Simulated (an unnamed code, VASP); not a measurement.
# Cross-check of K2Se between VASP and the unnamed code, part 2 of 2

One calculation is typed for both programs; each brings its own data sets and cutoff. How far apart do they land?  The cell comes out of the VASP series on this material, whose earlier steps may have relaxed, scaled or displaced it; both programs get it as it stands.

VASP 6.6.1 and the unnamed code.

So far. Step 3 (VASP: band structure, LDA, spin-orbit coupling): The run ends at a pressure of -1.43 GPa.

### Step 4. Differences

Known differences besides the PAW data sets themselves: spin-orbit coupling enters by fully relativistic files in the unnamed code and inside the spheres in VASP; the two LDA forms differ slightly; the data sets hold 34 valence electrons in the unnamed code (fully relativistic PAW (standard-fr) files) and 24 in VASP; the cutoff is 420 eV in the unnamed code and 400 eV in VASP; the unnamed code makes its cores anew for this functional, VASP keeps those of its LDA data sets. Total energies have different zeros and are not compared.

Compared:

```
                     quantity  unnamed  VASP  difference
               pressure (GPa)   -1.48  -1.43       -0.05
gap over the path points (eV)   1.801  1.810      -0.010
```

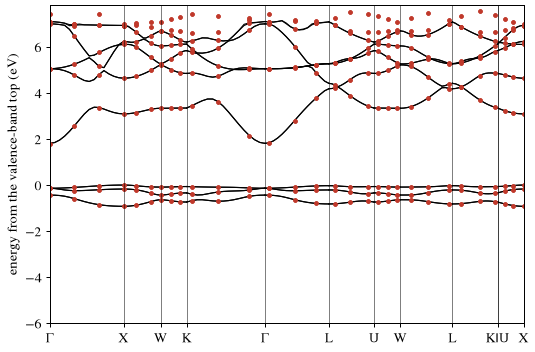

Bands from VASP (lines) and levels from the unnamed code (dots). Dots without a line are higher empty bands that the VASP plot leaves out.

Levels at points of the path, from each program's valence-band top (eV; 6 filled, then empty):

```
k (reciprocal lattice)                                                            unnamed                                                               VASP
     0.000 0.000 0.000  -0.44 -0.44 -0.14 -0.14 -0.14 -0.14 1.80 1.80 5.06 5.06 5.06 5.06  -0.44 -0.44 -0.14 -0.14 -0.14 -0.14 1.81 1.81 5.05 5.05 5.05 5.05
     0.167 0.000 0.167  -0.59 -0.59 -0.24 -0.24 -0.10 -0.10 2.56 2.56 4.78 4.78 5.26 5.26  -0.59 -0.59 -0.24 -0.24 -0.10 -0.10 2.58 2.58 4.78 4.78 5.25 5.25
     0.333 0.000 0.333  -0.85 -0.85 -0.21 -0.21 -0.03 -0.03 3.37 3.37 4.79 4.79 5.15 5.15  -0.85 -0.85 -0.20 -0.20 -0.03 -0.03 3.37 3.37 4.80 4.80 5.15 5.15
     0.500 0.000 0.500    -0.93 -0.93 -0.18 -0.18 0.00 0.00 3.09 3.09 4.64 4.64 6.11 6.11    -0.92 -0.92 -0.17 -0.17 0.00 0.00 3.09 3.09 4.64 4.64 6.11 6.11
     0.500 0.083 0.583  -0.88 -0.88 -0.21 -0.21 -0.03 -0.03 3.15 3.15 4.72 4.72 6.00 6.00  -0.88 -0.88 -0.21 -0.21 -0.03 -0.03 3.15 3.15 4.72 4.72 6.00 6.00
     0.500 0.183 0.683  -0.72 -0.72 -0.35 -0.35 -0.08 -0.08 3.29 3.29 4.98 4.98 5.54 5.54  -0.72 -0.72 -0.35 -0.35 -0.08 -0.08 3.29 3.29 4.98 4.98 5.54 5.54
     0.500 0.250 0.750  -0.64 -0.64 -0.43 -0.43 -0.09 -0.09 3.33 3.33 5.22 5.22 5.26 5.26  -0.64 -0.64 -0.43 -0.43 -0.09 -0.09 3.33 3.33 5.22 5.22 5.26 5.26
     0.450 0.300 0.750  -0.69 -0.69 -0.39 -0.39 -0.08 -0.08 3.34 3.34 5.02 5.02 5.49 5.49  -0.68 -0.68 -0.39 -0.39 -0.08 -0.08 3.34 3.34 5.02 5.02 5.49 5.49
     0.408 0.342 0.750  -0.73 -0.73 -0.35 -0.35 -0.07 -0.07 3.34 3.34 4.88 4.88 5.73 5.73  -0.72 -0.72 -0.35 -0.35 -0.07 -0.07 3.34 3.34 4.88 4.88 5.73 5.73
     0.350 0.350 0.700  -0.68 -0.68 -0.40 -0.40 -0.07 -0.07 3.45 3.45 4.87 4.87 5.77 5.77  -0.68 -0.68 -0.40 -0.40 -0.07 -0.07 3.45 3.45 4.87 4.87 5.77 5.77
```

Among the levels compared (up to four filled and three empty ones at each point), filled levels agree within 6 meV and empty ones within 10 meV.

### Step 5. The unnamed code: single point, LDA, spin-orbit coupling

A single point gives forces, pressure and levels at one fixed geometry, so differences don't come from the geometry; what else differs is listed under the comparison.

The cell comes out of the VASP series on this material, whose earlier steps may have relaxed, scaled or displaced it; both programs get it as it stands.

input.yaml reads:

```yaml
crystal:
  lattice:
    - [0.0, 3.838, 3.838]
    - [3.838, 0.0, 3.838]
    - [3.838, 3.838, 0.0]
  atoms:
    - { symbol: K, position: [0.25, 0.25, 0.25] }
    - { symbol: K, position: [0.75, 0.75, 0.75] }
    - { symbol: Se, position: [0.0, 0.0, 0.0] }
hamiltonian:
  xc: lda
  pseudopotentials: { kind: paw_fr }
magnetization:
  noncollinear: true
  spin_orbit: true
kpoints:
  mp_grid: { grid: [6, 6, 6] }
scf:
  occupations: { method: gaussian, width: 0.02 }
  n_extra_bands: 8
output:
  forces: true
  stress: true
  eigenvalues: true
```

Launch:

```sh
dft run input.yaml --threads 2 --pin off --max-ram 4608MiB --backend cpu --events-out ev --progress --plain --runs-dir out
```

Numbers of over 12 decimals in the logs are rounded to 6 here.

The program printed:

```text
[...]
Crystal: 3 atoms, lattice volume = 113.069 Å³
Basis set: ecut = 420 eV, 2229 PW (Γ)
Bands: 42, of which v1, the nominal top of the filled ones, is band 34 counted from 1 (33 counted from 0)
Symmetry: 48 space group operations + 48 with time reversal
[...]
k-points: 16 of 216
[...]
k-point 0: bands = [... 30 lower, 2.4668, 2.4668, 2.4668, 2.4668, 4.4066, 4.4066, 7.6679, 7.6679, ... 4 higher]
  k-point 1: bands = [... 30 lower, 2.3648, 2.3648, 2.4948, 2.4948, 4.9910, 4.9910, 7.6806, 7.6806, ... 4 higher]
  k-point 2: bands = [... 30 lower, 2.3709, 2.3709, 2.5508, 2.5508, 6.0205, 6.0205, 7.7793, 7.7793, ... 4 higher]
  k-point 15: bands = [... 30 lower, 2.2845, 2.2845, 2.5324, 2.5324, 5.8732, 5.8732, 7.5331, 7.5331, ... 4 higher]
[key lines of the parts left out:]
SCF converged after 7 iterations
Magnetization: |M| = 0.0000 μB,  M = (+0.0000, +0.0000, +0.0000) μB
Free energy (F): -8379.328696 eV
Fermi energy:    3.506353 eV
P = ⅓ Tr σ = -1.4807 GPa (-14.807 kbar)
```

Wall time 10 s (2 threads of Arm Neoverse N1, shared host); peak memory 0.55 GiB.

The run ends at a pressure of -1.48 GPa.

### Step 6. VASP: single point, LDA, spin-orbit coupling

The same cell, functional (in two slightly different forms), mesh and smearing now go to VASP, with its own data sets and cutoff.

INCAR reads:

```
SYSTEM = K2Se
PREC = Accurate
ENCUT = 400
EDIFF = 1E-08
NELM = 100
ISMEAR = 0
SIGMA = 0.02
LREAL = .FALSE.
ALGO = Normal
GGA = CA
LNONCOLLINEAR = .TRUE.
MAGMOM = 0 0 0 0 0 0 0 0 0
NBANDS = 36
GGA_COMPAT = .FALSE.
LASPH = .TRUE.
LSORBIT = .TRUE.
LORBIT = 11
LWAVE = .FALSE.
LCHARG = .FALSE.
KPAR = 4
```

POSCAR reads:

```
K2Se
1.0
    0.0000000000      3.8380000000      3.8380000000
    3.8380000000      0.0000000000      3.8380000000
    3.8380000000      3.8380000000      0.0000000000
K Se
2 1
Direct
    0.2500000000      0.2500000000      0.2500000000
    0.7500000000      0.7500000000      0.7500000000
    0.0000000000      0.0000000000      0.0000000000
```

KPOINTS reads:

```
Automatic mesh
0
Gamma
6 6 6
0 0 0
```

KPOINTS_OPT reads:

```
points round the band edges
26
Reciprocal
  0.5000000000   0.5000000000   0.0000000000 1
  0.0000000000   0.0000000000   0.0000000000 1
  0.5000000000   0.4951133066  -0.0048866934 1
  0.5000000000   0.5048866934   0.0048866934 1
  0.4951133066   0.5000000000  -0.0048866934 1
  0.5048866934   0.5000000000   0.0048866934 1
  0.4951133066   0.4951133066   0.0000000000 1
  0.5048866934   0.5048866934   0.0000000000 1
  0.5000000000   0.4816748999  -0.0183251001 1
  0.5000000000   0.5183251001   0.0183251001 1
  0.4816748999   0.5000000000  -0.0183251001 1
  0.5183251001   0.5000000000   0.0183251001 1
  0.4816748999   0.4816748999   0.0000000000 1
  0.5183251001   0.5183251001   0.0000000000 1
  0.0000000000  -0.0048866934  -0.0048866934 1
  0.0000000000   0.0048866934   0.0048866934 1
 -0.0048866934   0.0000000000  -0.0048866934 1
  0.0048866934   0.0000000000   0.0048866934 1
 -0.0048866934  -0.0048866934   0.0000000000 1
  0.0048866934   0.0048866934   0.0000000000 1
  0.0000000000  -0.0183251001  -0.0183251001 1
  0.0000000000   0.0183251001   0.0183251001 1
 -0.0183251001   0.0000000000  -0.0183251001 1
  0.0183251001   0.0000000000   0.0183251001 1
 -0.0183251001  -0.0183251001   0.0000000000 1
  0.0183251001   0.0183251001   0.0000000000 1
```

The projector-augmented-wave data sets are K_sv and Se (LDA family, release 64).

Launch:

```sh
mpirun -np 4 vasp_ncl
```

The program printed:

```text
[... set-up lines as in an earlier step ...]
 entering main loop
       N       E                     dE             d eps       ncg     rms          rms(c)
[... 12 cycles as in an earlier step ...]
DAV:  13    -0.989003080615E+01   -0.10585E-04   -0.19361E-05  1508   0.173E-02    0.260E-02
DAV:  14    -0.989004191615E+01   -0.11110E-04   -0.75898E-06  1304   0.127E-02    0.639E-03
DAV:  15    -0.989004196183E+01   -0.45686E-07   -0.18237E-07  1504   0.295E-03    0.417E-03
DAV:  16    -0.989004190409E+01    0.57740E-07   -0.27361E-07  1472   0.392E-03    0.980E-04
DAV:  17    -0.989004190880E+01   -0.47050E-08   -0.33504E-08  1408   0.983E-04
   1 F= -.98900419E+01 E0= -.98900419E+01  d E =-.216627E-26  mag=     0.0000     0.0000     0.0000
 Start KPOINTS_OPT (optional k-point list driver)
k-point batch [1-16\26]
       N       E                     dE             ncg
DAV:   1    -0.245893954688E+04   -0.96392E+04     1160
DAV:   2    -0.474690861389E+04   -0.22880E+04     1336
DAV:   3    -0.494817687722E+04   -0.20127E+03     1784
DAV:   4    -0.495919665977E+04   -0.11020E+02     1904
[...]
DAV:   8    -0.495953334854E+04   -0.15060E-05     1732
DAV:   9    -0.495953334858E+04   -0.42773E-07     1544
DAV:  10    -0.495953334859E+04   -0.18017E-08     1156
k-point batch [17-26\26]
       N       E                     dE             ncg
DAV:   1     0.628001497123E+03   -0.15990E+04      720
DAV:   2    -0.840728687723E+03   -0.14687E+04      836
DAV:   3    -0.966397290949E+03   -0.12567E+03     1128
DAV:   4    -0.971709373912E+03   -0.53121E+01     1040
[...]
DAV:   8    -0.971949142696E+03   -0.44070E-05     1080
DAV:   9    -0.971949142763E+03   -0.66568E-07      904
DAV:  10    -0.971949142770E+03   -0.78221E-08      736
```

OUTCAR, selected parts (step 6):

```text
  Total       -1.0093385     -1.0093385     -1.0093385      0.0000000      0.0000000      0.0000000
  in kB      -14.3021896    -14.3021896    -14.3021896      0.0000000      0.0000000      0.0000000
  external PRESSURE =     -14.3021896 kB  Pullay stress =       0.0000000 kB

 POSITION                                       TOTAL-FORCE (eV/Angst)
 -----------------------------------------------------------------------------------
      1.91900      1.91900      1.91900        -0.000000      0.000000      0.000000
      5.75700      5.75700      5.75700        -0.000000      0.000000     -0.000000
      0.00000      0.00000      0.00000         0.000000     -0.000000     -0.000000
 -----------------------------------------------------------------------------------
    total drift:                                0.000000      0.000000      0.000000

  FREE ENERGIE OF THE ION-ELECTRON SYSTEM (eV)
  ---------------------------------------------------
  free  energy   TOTEN  =        -9.8900419088 eV

  energy  without entropy=       -9.8900419088  energy(sigma->0) =       -9.89004191

 magnetization (x)
# of ion       s       p       d       tot
------------------------------------------
    1       -0.000  -0.000   0.000  -0.000
    2       -0.000  -0.000   0.000  -0.000
    3       -0.000   0.000   0.000  -0.000
--------------------------------------------------
tot         -0.000  -0.000   0.000  -0.000

 magnetization (y)
# of ion       s       p       d       tot
------------------------------------------
    1        0.000   0.000   0.000   0.000
    2        0.000  -0.000   0.000  -0.000
    3        0.000   0.000  -0.000   0.000
--------------------------------------------------
tot          0.000  -0.000  -0.000  -0.000

 magnetization (z)
# of ion       s       p       d       tot
------------------------------------------
    1        0.000  -0.000   0.000  -0.000
    2        0.000  -0.000   0.000  -0.000
    3        0.000   0.000  -0.000   0.000
--------------------------------------------------
tot          0.000  -0.000  -0.000  -0.000

[... 2 parts as in an earlier step ...]

[... 1 further part left out ...]
[key lines of the parts left out:]
E-fermi :  -0.6303
```

The run ends at a pressure of -1.43 GPa.

### Step 7. Comparison

The two programs side by side:

```
              quantity  unnamed  VASP  difference
        pressure (GPa)   -1.48  -1.43       -0.05
gap on the k mesh (eV)   1.801  1.810      -0.010
```

### Step 8. Further runs

An all-electron run, which needs no data sets, serves as referee.

```
                              run  difference in gap on the k mesh (eV)
                         as above                               -0.0096
The unnamed code's all-electron LAPW method                                -0.010
```

The further unnamed-code run took 48 s on 2 threads of Arm Neoverse N1, shared host.

### Step 9. Outcome

```json
{
 "difference in gap over the path points (band structure, LDA, spin-orbit coupling)": "-0.0096 eV",
 "difference in gap on the k mesh (single point, LDA, spin-orbit coupling)": "-0.0096 eV"
}
```

The difference in gap over the path points is -0.0096 eV (band structure, LDA, spin-orbit coupling), within the 0.08 eV picked in this series as the mark of a large difference. For single point, LDA, spin-orbit coupling: no further run halves the difference in gap on the k mesh; only the unnamed code's side was varied. The all-electron run, which needs no data set, lies 0.010 eV from VASP and 5.0e-4 eV from the unnamed code's PAW result, so it sides with the unnamed code. 3 further runs on this material are not shown. Differences of this kind measure data sets and numerical settings, not the functional's error against experiment.

[Lines on the potential files, build, host, timing and source positions are cut from VASP's logs without a mark.]

[Logs are printed without paths, hosts, clocks, repeated set-up lines and the standing remarks that a program may print on its own settings, such as how far it seeks lower states.]

[Hosts, paths, dates, database ids (printed as entryN), source tags and the programs' standing remarks are cut or masked in the printed files.]
